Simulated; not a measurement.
## MnSb (P6_3/mmc): the Drude term of Re ε in the infrared

Re ε of MnSb (P6_3/mmc) along x at low photon energies is read from one computed spectrum; the carriers' damping was typed as γ = 0.05 eV. x, y and z are the Cartesian axes of the input cell.

The structure is hexagonal, space group P6_3/mmc (No. 194). The conventional cell has a = 4.150 Å, b = 4.150 Å, c = 5.780 Å, α = 90.00°, β = 90.00°, γ = 120.00°. Sb on site c has 6 Mn at 2.80 Å as nearest neighbours. Around Mn on site a lie 6 Sb at 2.80 Å and 2 Mn at 2.89 Å.

Method: PBE, independent particles, k-mesh 9×9×6 with interpolation inside its cells, Gaussian parameter 0.1 eV.

Launch of the response step: `dft run input.yaml --threads 4 --pin off --max-ram 8192MiB --backend cpu --events-out ev --progress --plain --runs-dir out`. The run took 5.4 min, on 4 threads of Intel(R) Xeon(R) Processor @ 2.50GHz (Skylake/Cascade Lake), with other jobs on the host.

```tsv
photon energy E (eV)	wavelength (µm)	Re ε
0.25	4.96	-278.2
0.30	4.13	-179.8
0.35	3.54	-120.6
0.40	3.10	-83.3
0.50	2.48	-46.1
0.60	2.07	-36.7
0.70	1.77	?
```

A Drude term over a constant background gives Re ε = ε_b − ωp²/(E² + γ²), linear in 1/(E² + γ²).

Working, on the rows shown:

| x = 1/(E² + γ²) (eV⁻²) | y = Re ε |
| --- | --- |
| 15.3846 | -278.2 |
| 10.8108 | -179.8 |
| 8 | -120.6 |
| 6.15385 | -83.3 |
| 3.9604 | -46.1 |
| 2.75862 | -36.7 |

Means: x̄ = 7.8447, ȳ = -124.12. Σ(x − x̄)(y − ȳ) = -2143, Σ(x − x̄)² = 109.5. Slope = -2143 / 109.5 = -19.57; intercept = ȳ − slope · x̄ = 29.432. The line misses the rows shown by at most 12.

Question: What does the fit predict for the withheld row, and how well does it do?

Answer: At x = 2.0305 the line gives y = -10.311. The run gave -30.3, so the extrapolation is off by 20, 8 % of the range in the table.

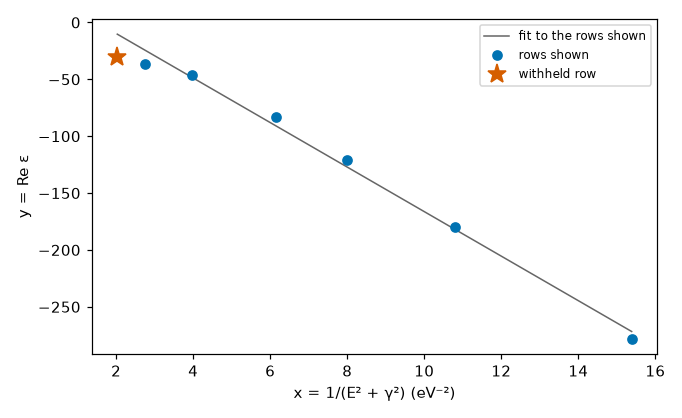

Refitted with all rows, the slope is -18.85 and the intercept 21.53. These give ωp = √(−slope) = 4.34 eV, against 4.73 eV from the program's Fermi-surface sum, and an intercept of 21.5. Taking the program's Drude term off the rows leaves 66 at the lowest energy and 15 at the highest, so the background isn't constant: interband transitions lie in or near the window, and neither fitted number can be trusted. The cell comes from an older database entry, whose edges can be off by a per cent or so. The values come from a sum over the points of one k-mesh and carry its error, which is largest for Fermi-surface quantities. Spin-orbit coupling is left out.

[Logs are printed without paths, hosts, clocks, repeated set-up lines and the standing remarks that a program may print on its own settings, such as how far it seeks lower states.]
